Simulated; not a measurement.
# Ge: biaxial against axial strain, part 2 of 3

This session takes Ge and sets out to map the energy over biaxial and axial strain.

DFT PBEsol, scalar-relativistic, plane waves, PAW. Earlier steps stand in the parts before.

**15. p = -0.025, q = 0.000**

Contents of input.yaml:

```yaml
crystal:
  lattice:
    - [1.362220275, -2.5355031, 0.0]
    - [1.362220275, 2.5355031, 0.0]
    - [0.0, 0.0, 2.698231]
  atoms:
    - { symbol: Ge, position: [0.5, 0.5, 0.0] }
basis:
  ecutwfc: 420
kpoints:
  mp_grid: { grid: [20, 20, 18] }
hamiltonian:
  xc: pbesol
scf:
  occupations: { method: gaussian, width: 0.15 }
output:
  forces: true
  stress: true
  eigenvalues: true
  write_density: true
  write_potential: true
  elf: true
  volumetric_format: npy
```

Launch:

```sh
$ dft run input.yaml --threads 1 --pin off --max-ram 2560MiB --backend cpu --events-out ev --progress --plain --runs-dir out
```

Output, cut to the lines that bear on the results:

```text
[...]
SCF converged after 6 iterations
Free energy (F): -4253.308032 eV
[...]
E sigma→0 (E₀):  -4253.305708 eV
Entropy (-TS):   -0.004647 eV (-4.647 meV/atom)
Fermi energy:    10.993702 eV
[...]
--- Forces (eV/Å), atoms counted from 1 ---
  atom   1  Ge     0.00000000     0.00000000     0.00000000
[...]
--- Stress (GPa, compression-positive) ---
        2.193927       0.000000       0.000000
        0.000000      -0.315675       0.000000
        0.000000       0.000000      -3.886281
  P = ⅓ Tr σ = -0.6693 GPa (-6.693 kbar)
--- Band table (eV; the first three rows and the last of 1110) ---
  k-point 0: bands = ["-13.7647", "-13.7038", "-13.6422", "-13.5291", "-13.5113", "-2.3187", "17.2424", "18.8541", "20.4968", "20.8637", "23.9812"]
[...]
```

It took 11 s on 1 thread of Intel Xeon Platinum 8488C (Sapphire Rapids), shared host; peak memory 0.54 GiB.

Axes a, b and c in the maps are those of this run's conventional cell (a, b, c = 2.724, 5.071, 2.698 Å).

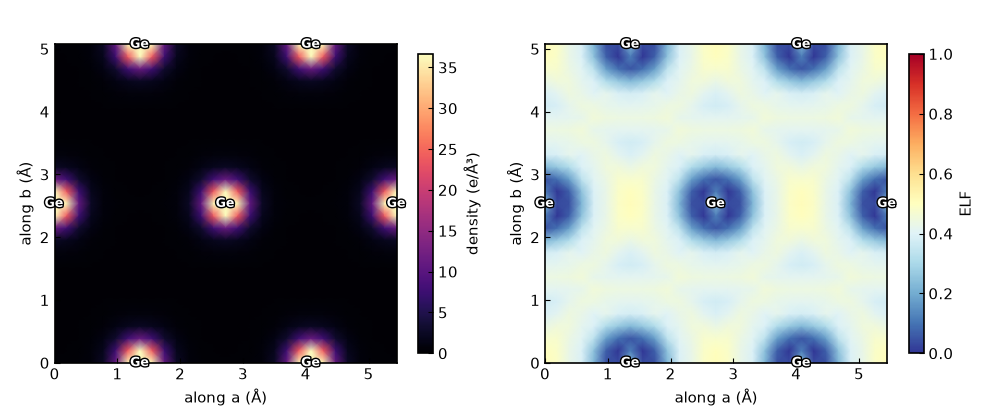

Density (left) and ELF (right) in a lattice plane of the grid's cell (edges 2.72 and 5.07 Å, at 0.000 of the third edge), which holds Ge. Only atoms in the plane are labelled; the density scale stops at 36.66 e/Å³. Both are smooth fields of the valence electrons: close to the nuclei they are not physical.

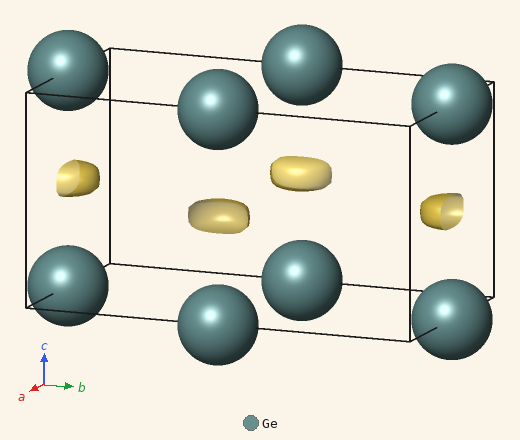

Surface of ELF = 0.58, drawn in one cell.

The highest ELF values outside the cores: 0.64 on the Ge–Ge line, 1.3 Å from Ge.

**16. At p = -0.025, q = 0.050**

Changes to input.yaml since step 15:

```diff
@@ -4,3 +4,3 @@
     - [1.362220275, 2.5355031, 0.0]
-    - [0.0, 0.0, 2.698231]
+    - [0.0, 0.0, 2.83314255]
   atoms:
```

Launch:

```sh
$ dft run input.yaml --threads 1 --pin off --max-ram 2560MiB --backend cpu --events-out ev --progress --plain --runs-dir out
```

Output, cut to the lines that bear on the results:

```text
[...]
SCF converged after 6 iterations
Free energy (F): -4253.265919 eV
[...]
E sigma→0 (E₀):  -4253.263435 eV
Entropy (-TS):   -0.004969 eV (-4.969 meV/atom)
Fermi energy:    10.237945 eV
[...]
--- Forces (eV/Å), atoms counted from 1 ---
  atom   1  Ge    -0.00000000     0.00000000     0.00000000
[...]
--- Stress (GPa, compression-positive) ---
        1.380255       0.000000       0.000000
        0.000000      -1.194244       0.000000
        0.000000       0.000000     -10.014706
  P = ⅓ Tr σ = -3.2762 GPa (-32.762 kbar)
--- Band table (eV; the first three rows and the last of 1110) ---
  k-point 0: bands = ["-14.4505", "-14.4194", "-14.3605", "-14.2640", "-14.2451", "-2.6802", "15.1162", "18.4626", "18.9990", "20.1152", "23.4722"]
[...]
```

Run time: 12 s. Hardware: 1 thread of Intel Xeon Platinum 8488C (Sapphire Rapids), shared host; peak memory 0.55 GiB.

Axes a, b and c in the maps are those of this run's conventional cell (a, b, c = 2.724, 5.071, 2.833 Å).

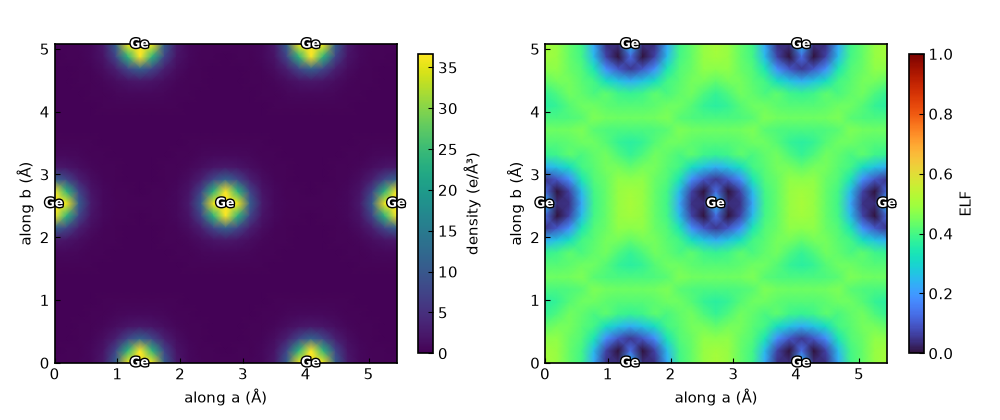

Density (left) and ELF (right) in a lattice plane of the grid's cell (edges 2.72 and 5.07 Å, at 0.000 of the third edge), which holds Ge. Only atoms in the plane are labelled; the density scale stops at 36.66 e/Å³. Both are smooth fields of the valence electrons: close to the nuclei they are not physical.

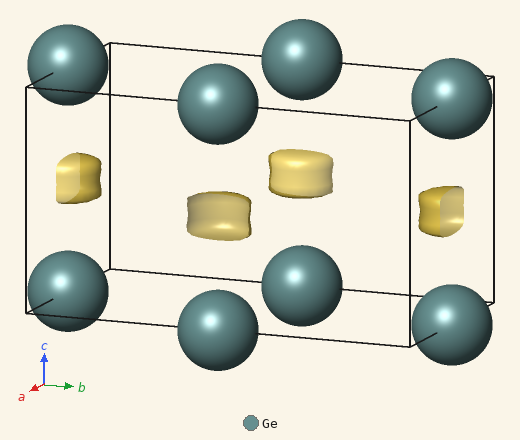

Surface of ELF = 0.54, drawn in one cell.

The highest ELF values outside the cores: 0.60 on the Ge–Ge line, 1.4 Å from Ge.

**17. p = 0.000, q = -0.025**

Contents of input.yaml:

```yaml
crystal:
  lattice:
    - [1.397149, -2.600516, 0.0]
    - [1.397149, 2.600516, 0.0]
    - [0.0, 0.0, 2.630775225]
  atoms:
    - { symbol: Ge, position: [0.5, 0.5, 0.0] }
basis:
  ecutwfc: 420
kpoints:
  mp_grid: { grid: [20, 20, 18] }
hamiltonian:
  xc: pbesol
scf:
  occupations: { method: gaussian, width: 0.15 }
output:
  forces: true
  stress: true
  eigenvalues: true
```

Launch:

```sh
$ dft run input.yaml --threads 1 --pin off --max-ram 2560MiB --backend cpu --events-out ev --progress --plain --runs-dir out
```

Output, cut to the lines that bear on the results:

```text
[...]
SCF converged after 6 iterations
Free energy (F): -4253.303212 eV
[...]
E sigma→0 (E₀):  -4253.300707 eV
Entropy (-TS):   -0.005010 eV (-5.010 meV/atom)
Fermi energy:    10.621058 eV
[...]
--- Forces (eV/Å), atoms counted from 1 ---
  atom   1  Ge    -0.00000000     0.00000000     0.00000000
[...]
--- Stress (GPa, compression-positive) ---
       -3.152800       0.000000       0.000000
        0.000000      -4.872973       0.000000
        0.000000       0.000000       0.695822
  P = ⅓ Tr σ = -2.4433 GPa (-24.433 kbar)
--- Band table (eV; the first three rows and the last of 1110) ---
  k-point 0: bands = ["-14.1531", "-14.0643", "-14.0132", "-13.9022", "-13.8854", "-2.4781", "17.5304", "18.0544", "19.0272", "21.1448", "22.9982"]
[...]
```

It took 8.3 s on 1 thread of Intel Xeon Platinum 8488C (Sapphire Rapids), shared host; peak memory 0.56 GiB.

**18. p = 0.000, q = 0.025**

Changes to input.yaml since step 17:

```diff
@@ -4,3 +4,3 @@
     - [1.397149, 2.600516, 0.0]
-    - [0.0, 0.0, 2.630775225]
+    - [0.0, 0.0, 2.765686775]
   atoms:
```

Launch:

```sh
$ dft run input.yaml --threads 1 --pin off --max-ram 2560MiB --backend cpu --events-out ev --progress --plain --runs-dir out
```

Output, cut to the lines that bear on the results:

```text
[...]
SCF converged after 6 iterations
Free energy (F): -4253.279247 eV
[...]
E sigma→0 (E₀):  -4253.276733 eV
Entropy (-TS):   -0.005028 eV (-5.028 meV/atom)
Fermi energy:    9.874047 eV
[...]
--- Forces (eV/Å), atoms counted from 1 ---
  atom   1  Ge     0.00000000    -0.00000000     0.00000000
[...]
--- Stress (GPa, compression-positive) ---
       -3.307062      -0.000000       0.000000
       -0.000000      -4.904616      -0.000000
        0.000000      -0.000000      -7.853982
  P = ⅓ Tr σ = -5.3552 GPa (-53.552 kbar)
--- Band table (eV; the first three rows and the last of 1110) ---
  k-point 0: bands = ["-14.8150", "-14.7705", "-14.7207", "-14.6288", "-14.6120", "-2.8091", "15.7808", "17.1735", "18.6792", "19.4737", "22.3512"]
[...]
```

It took 9.8 s on 1 thread of Intel Xeon Platinum 8488C (Sapphire Rapids), shared host; peak memory 0.57 GiB.

**19. At p = 0.025, q = -0.050**

Changes to input.yaml since step 18:

```diff
@@ -2,5 +2,5 @@
   lattice:
-    - [1.397149, -2.600516, 0.0]
-    - [1.397149, 2.600516, 0.0]
-    - [0.0, 0.0, 2.765686775]
+    - [1.432077725, -2.6655289, 0.0]
+    - [1.432077725, 2.6655289, 0.0]
+    - [0.0, 0.0, 2.56331945]
   atoms:
```

Launch:

```sh
$ dft run input.yaml --threads 1 --pin off --max-ram 2560MiB --backend cpu --events-out ev --progress --plain --runs-dir out
```

Output, cut to the lines that bear on the results:

```text
[...]
SCF converged after 6 iterations
Free energy (F): -4253.259585 eV
[...]
E sigma→0 (E₀):  -4253.256925 eV
Entropy (-TS):   -0.005321 eV (-5.321 meV/atom)
Fermi energy:    10.282875 eV
[...]
--- Forces (eV/Å), atoms counted from 1 ---
  atom   1  Ge     0.00000000     0.00000000     0.00000000
[...]
--- Stress (GPa, compression-positive) ---
       -6.705101       0.000000       0.000000
        0.000000      -8.206321       0.000000
        0.000000       0.000000       4.994839
  P = ⅓ Tr σ = -3.3055 GPa (-33.055 kbar)
--- Band table (eV; the first three rows and the last of 1110) ---
  k-point 0: bands = ["-14.5383", "-14.4101", "-14.3683", "-14.2557", "-14.2391", "-2.6548", "16.2961", "17.6620", "18.9525", "20.7562", "22.3733"]
[...]
```

Run time: 9.9 s. Hardware: 1 thread of Intel Xeon Platinum 8488C (Sapphire Rapids), shared host; peak memory 0.56 GiB.

**20. At p = 0.025, q = 0.000**

Changes to input.yaml since step 19:

```diff
@@ -4,3 +4,3 @@
     - [1.432077725, 2.6655289, 0.0]
-    - [0.0, 0.0, 2.56331945]
+    - [0.0, 0.0, 2.698231]
   atoms:
```

Launch:

```sh
$ dft run input.yaml --threads 1 --pin off --max-ram 2560MiB --backend cpu --events-out ev --progress --plain --runs-dir out
```

Output, cut to the lines that bear on the results:

```text
[...]
SCF converged after 6 iterations
Free energy (F): -4253.260295 eV
[...]
E sigma→0 (E₀):  -4253.257637 eV
Entropy (-TS):   -0.005315 eV (-5.315 meV/atom)
Fermi energy:    9.525055 eV
[...]
--- Forces (eV/Å), atoms counted from 1 ---
  atom   1  Ge    -0.00000000     0.00000000     0.00000000
[...]
--- Stress (GPa, compression-positive) ---
       -7.310302       0.000000       0.000000
        0.000000      -8.250066       0.000000
        0.000000       0.000000      -4.154036
  P = ⅓ Tr σ = -6.5715 GPa (-65.715 kbar)
--- Band table (eV; the first three rows and the last of 1110) ---
  k-point 0: bands = ["-15.1700", "-15.1046", "-15.0634", "-14.9714", "-14.9557", "-2.9555", "15.9736", "16.5156", "17.3487", "19.7475", "21.4547"]
[...]
```

Run time: 11 s. Hardware: 1 thread of Intel Xeon Platinum 8488C (Sapphire Rapids), shared host; peak memory 0.57 GiB.

**21. At p = 0.025, q = 0.050**

Changes to input.yaml since step 20:

```diff
@@ -4,3 +4,3 @@
     - [1.432077725, 2.6655289, 0.0]
-    - [0.0, 0.0, 2.698231]
+    - [0.0, 0.0, 2.83314255]
   atoms:
```

Launch:

```sh
$ dft run input.yaml --threads 1 --pin off --max-ram 2560MiB --backend cpu --events-out ev --progress --plain --runs-dir out
```

Output, cut to the lines that bear on the results:

```text
Warning: RAYON_NUM_THREADS=1 ignored (pool sized by the plan → 1); use --threads N
[...]
Pseudopotentials: kind: paw
Pseudopotential: Ge, paw, valence charge 14, recommended cutoff 420 eV (normal), Ge.paw
Functional definition: PBEsol
[...]
Crystal: 1 atoms, lattice volume = 21.630 Å³
Basis set: ecut = 420 eV, 413 PW (Γ), exchange–correlation on 48×48×40 points (8 copies of the dense FFT grid, shifted against one another)
[...]
Fermi energy:    8.851188 eV
[...]
--- Forces (eV/Å), atoms counted from 1 ---
  atom   1  Ge    -0.00000000     0.00000000     0.00000000
[...]
--- Stress (GPa, compression-positive) ---
       -7.107630       0.000000       0.000000
        0.000000      -8.000791       0.000000
        0.000000       0.000000     -10.369053
  P = ⅓ Tr σ = -8.4925 GPa (-84.925 kbar)
--- Band table (eV; the first three rows and the last of 1110) ---
  k-point 0: bands = ["-15.7860", "-15.7542", "-15.7137", "-15.6393", "-15.6232", "-3.2580", "14.4386", "15.6391", "17.0216", "18.2035", "20.8215"]
[...]
```

Wall time 11 s (1 thread of Intel Xeon Platinum 8488C (Sapphire Rapids), shared host); peak memory 0.59 GiB.

**22. At p = 0.050, q = -0.025**

Changes to input.yaml since step 21:

```diff
@@ -2,5 +2,5 @@
   lattice:
-    - [1.432077725, -2.6655289, 0.0]
-    - [1.432077725, 2.6655289, 0.0]
-    - [0.0, 0.0, 2.83314255]
+    - [1.46700645, -2.7305418, 0.0]
+    - [1.46700645, 2.7305418, 0.0]
+    - [0.0, 0.0, 2.630775225]
   atoms:
@@ -19 +19,5 @@
   eigenvalues: true
+  write_density: true
+  write_potential: true
+  elf: true
+  volumetric_format: npy
```

Launch:

```sh
$ dft run input.yaml --threads 1 --pin off --max-ram 2560MiB --backend cpu --events-out ev --progress --plain --runs-dir out
```

Output, cut to the lines that bear on the results:

```text
[...]
SCF converged after 6 iterations
Free energy (F): -4253.211505 eV
[...]
E sigma→0 (E₀):  -4253.208646 eV
Entropy (-TS):   -0.005719 eV (-5.719 meV/atom)
Fermi energy:    9.223028 eV
[...]
--- Forces (eV/Å), atoms counted from 1 ---
  atom   1  Ge    -0.00000000    -0.00000000     0.00000000
[...]
--- Stress (GPa, compression-positive) ---
       -9.693938      -0.000000       0.000000
       -0.000000     -10.660343      -0.000000
        0.000000      -0.000000      -0.675739
  P = ⅓ Tr σ = -7.0100 GPa (-70.100 kbar)
--- Band table (eV; the first three rows and the last of 1110) ---
  k-point 0: bands = ["-15.5154", "-15.4212", "-15.3875", "-15.2922", "-15.2762", "-3.1190", "14.8534", "16.1122", "17.3279", "19.3404", "20.9582"]
[...]
```

It took 15 s on 1 thread of Intel Xeon Platinum 8488C (Sapphire Rapids), shared host; peak memory 0.57 GiB.

The maps below are laid out on this run's own conventional cell (a, b, c = 2.934, 5.461, 2.631 Å).

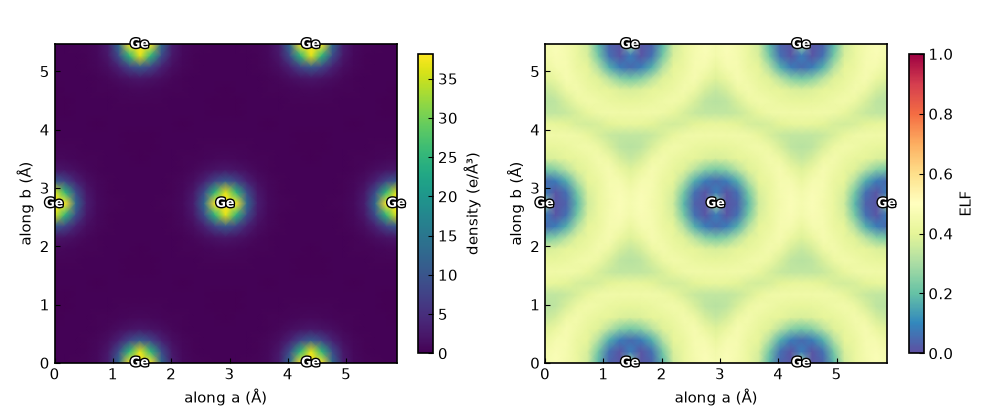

Density (left) and ELF (right) in a lattice plane of the grid's cell (edges 2.93 and 5.46 Å, at 0.000 of the third edge), which holds Ge. Only atoms in the plane are labelled; the density scale stops at 38.16 e/Å³. Both are smooth fields of the valence electrons: close to the nuclei they are not physical.

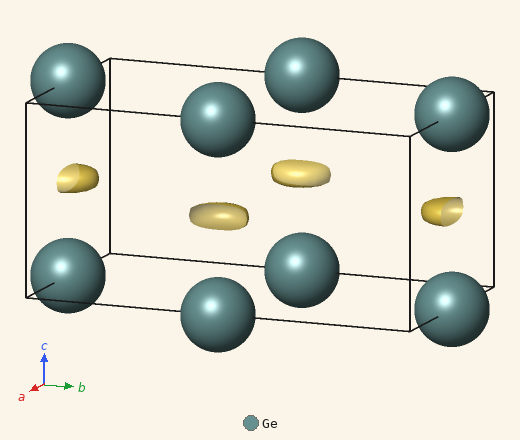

Surface of ELF = 0.59, drawn in one cell.

Maxima of ELF outside the ion cores: 0.65 on the Ge–Ge line, 1.3 Å from Ge.

**23. Point p = 0.050, q = 0.025**

Changes to input.yaml since step 22:

```diff
@@ -4,3 +4,3 @@
     - [1.46700645, 2.7305418, 0.0]
-    - [0.0, 0.0, 2.630775225]
+    - [0.0, 0.0, 2.765686775]
   atoms:
```

Launch:

```sh
$ dft run input.yaml --threads 1 --pin off --max-ram 2560MiB --backend cpu --events-out ev --progress --plain --runs-dir out
```

Output, cut to the lines that bear on the results:

```text
[...]
SCF converged after 6 iterations
Free energy (F): -4253.182231 eV
[...]
E sigma→0 (E₀):  -4253.179387 eV
Entropy (-TS):   -0.005687 eV (-5.687 meV/atom)
Fermi energy:    8.527449 eV
[...]
--- Forces (eV/Å), atoms counted from 1 ---
  atom   1  Ge     0.00000000     0.00000000     0.00000000
[...]
--- Stress (GPa, compression-positive) ---
      -10.014479       0.000000       0.000000
        0.000000     -10.435090       0.000000
        0.000000       0.000000      -7.462372
  P = ⅓ Tr σ = -9.3040 GPa (-93.040 kbar)
--- Band table (eV; the first three rows and the last of 1110) ---
  k-point 0: bands = ["-16.1108", "-16.0644", "-16.0311", "-15.9543", "-15.9392", "-3.3933", "14.5500", "15.1035", "15.8155", "18.4737", "19.9922"]
[...]
```

Wall time 15 s (1 thread of Intel Xeon Platinum 8488C (Sapphire Rapids), shared host); peak memory 0.58 GiB.

The maps below are laid out on this run's own conventional cell (a, b, c = 2.934, 5.461, 2.766 Å).

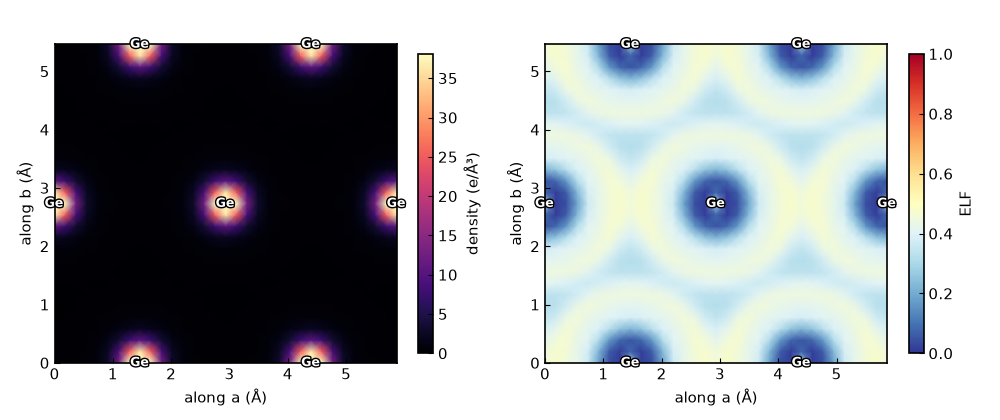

Density (left) and ELF (right) in a lattice plane of the grid's cell (edges 2.93 and 5.46 Å, at 0.000 of the third edge), which holds Ge. Only atoms in the plane are labelled; the density scale stops at 38.09 e/Å³. Both are smooth fields of the valence electrons: close to the nuclei they are not physical.

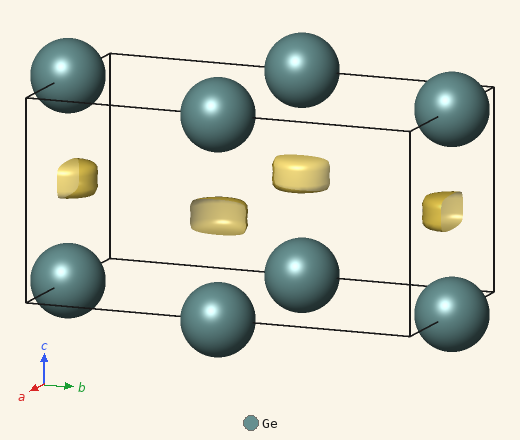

Surface of ELF = 0.56, drawn in one cell.

Maxima of ELF outside the ion cores: 0.62 on the Ge–Ge line, 1.4 Å from Ge.

**24. At p = -0.025, q = -0.025**

Contents of input.yaml:

```yaml
crystal:
  lattice:
    - [1.362220275, -2.5355031, 0.0]
    - [1.362220275, 2.5355031, 0.0]
    - [0.0, 0.0, 2.630775225]
  atoms:
    - { symbol: Ge, position: [0.5, 0.5, 0.0] }
basis:
  ecutwfc: 420
kpoints:
  mp_grid: { grid: [20, 20, 18] }
hamiltonian:
  xc: pbesol
scf:
  occupations: { method: gaussian, width: 0.15 }
output:
  forces: true
  stress: true
  eigenvalues: true
```

Launch:

```sh
$ dft run input.yaml --threads 1 --pin off --max-ram 2560MiB --backend cpu --events-out ev --progress --plain --runs-dir out
```

Output, cut to the lines that bear on the results:

```text
[...]
SCF converged after 6 iterations
Free energy (F): -4253.312429 eV
[...]
E sigma→0 (E₀):  -4253.310173 eV
Entropy (-TS):   -0.004512 eV (-4.512 meV/atom)
Fermi energy:    11.406327 eV
[...]
--- Forces (eV/Å), atoms counted from 1 ---
  atom   1  Ge     0.00000000     0.00000000    -0.00000000
[...]
--- Stress (GPa, compression-positive) ---
        2.585109      -0.000000       0.000000
       -0.000000      -0.137312      -0.000000
        0.000000      -0.000000       1.216833
  P = ⅓ Tr σ = 1.2215 GPa (12.215 kbar)
--- Band table (eV; the first three rows and the last of 1110) ---
  k-point 0: bands = ["-13.4110", "-13.3258", "-13.2632", "-13.1402", "-13.1221", "-2.1372", "18.4379", "19.0464", "20.6841", "21.8043", "24.2864"]
[...]
```

Wall time 9.4 s (1 thread of Intel Xeon Platinum 8488C (Sapphire Rapids), shared host); peak memory 0.56 GiB.

**25. p = -0.025, q = 0.025**

Changes to input.yaml since step 24:

```diff
@@ -4,3 +4,3 @@
     - [1.362220275, 2.5355031, 0.0]
-    - [0.0, 0.0, 2.630775225]
+    - [0.0, 0.0, 2.765686775]
   atoms:
```

Launch:

```sh
$ dft run input.yaml --threads 1 --pin off --max-ram 2560MiB --backend cpu --events-out ev --progress --plain --runs-dir out
```

Output, cut to the lines that bear on the results:

```text
[...]
SCF converged after 6 iterations
Free energy (F): -4253.291409 eV
[...]
E sigma→0 (E₀):  -4253.289047 eV
Entropy (-TS):   -0.004724 eV (-4.724 meV/atom)
Fermi energy:    10.600433 eV
[...]
--- Forces (eV/Å), atoms counted from 1 ---
  atom   1  Ge     0.00000000     0.00000000     0.00000000
[...]
--- Stress (GPa, compression-positive) ---
        1.687355       0.000000       0.000000
        0.000000      -0.788239       0.000000
        0.000000       0.000000      -7.381391
  P = ⅓ Tr σ = -2.1608 GPa (-21.608 kbar)
--- Band table (eV; the first three rows and the last of 1110) ---
  k-point 0: bands = ["-14.1117", "-14.0692", "-14.0087", "-13.9042", "-13.8856", "-2.4998", "16.1380", "18.6588", "19.9184", "20.3072", "23.7143"]
[...]
```

Wall time 9 s (1 thread of Intel Xeon Platinum 8488C (Sapphire Rapids), shared host); peak memory 0.56 GiB.

(Part 2 of 3 ends here.)
